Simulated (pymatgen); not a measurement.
# From powder lines to a crystal structure

Rh, with a density of 12.50 g/cm³, gives this powder pattern with Cu Kα radiation (1.5418 Å). What is its structure?

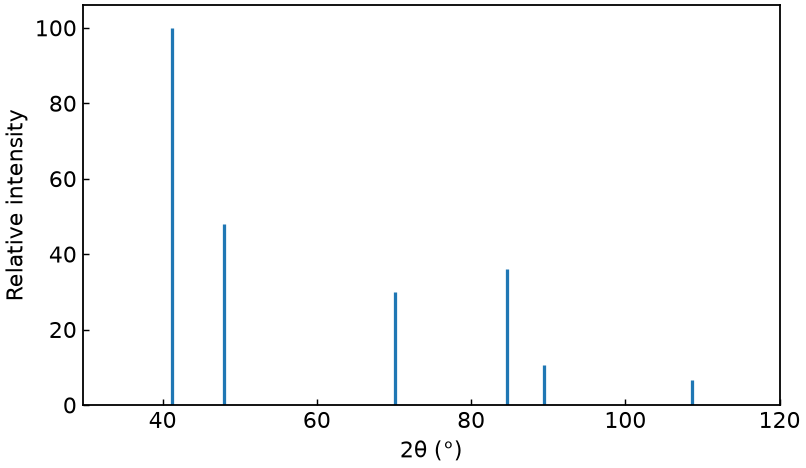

## Solution

1. With Cu Kα radiation (1.5418 Å) the first six lines stand at 2θ = 41.19°, 47.93°, 70.12°, 84.69°, 89.43° and 108.67°. Their sin² θ stand to each other as 3, 4, 8, 11, 12 and 16, sums of three squares. Only lines with all indices odd or all even occur, so the lattice is face-centred cubic, with a = 3.796 Å.
2. An atom weighs 102.9 g/mol. With the density of 12.50 g/cm³ the cell holds ρa³N_A/M = 4.00 of them, so four.
3. Four atoms a cell is one on each lattice point, so nothing is left to place.

Rh is face-centred cubic, space group Fm3̄m, a = 3.796 Å. Each atom has twelve neighbours at a/√2 = 2.68 Å. (The pattern is a simulation.)

Measured cost: 2.7 s on 1 thread of Arm Neoverse N1, shared host (pymatgen, X-ray powder pattern, Rh).
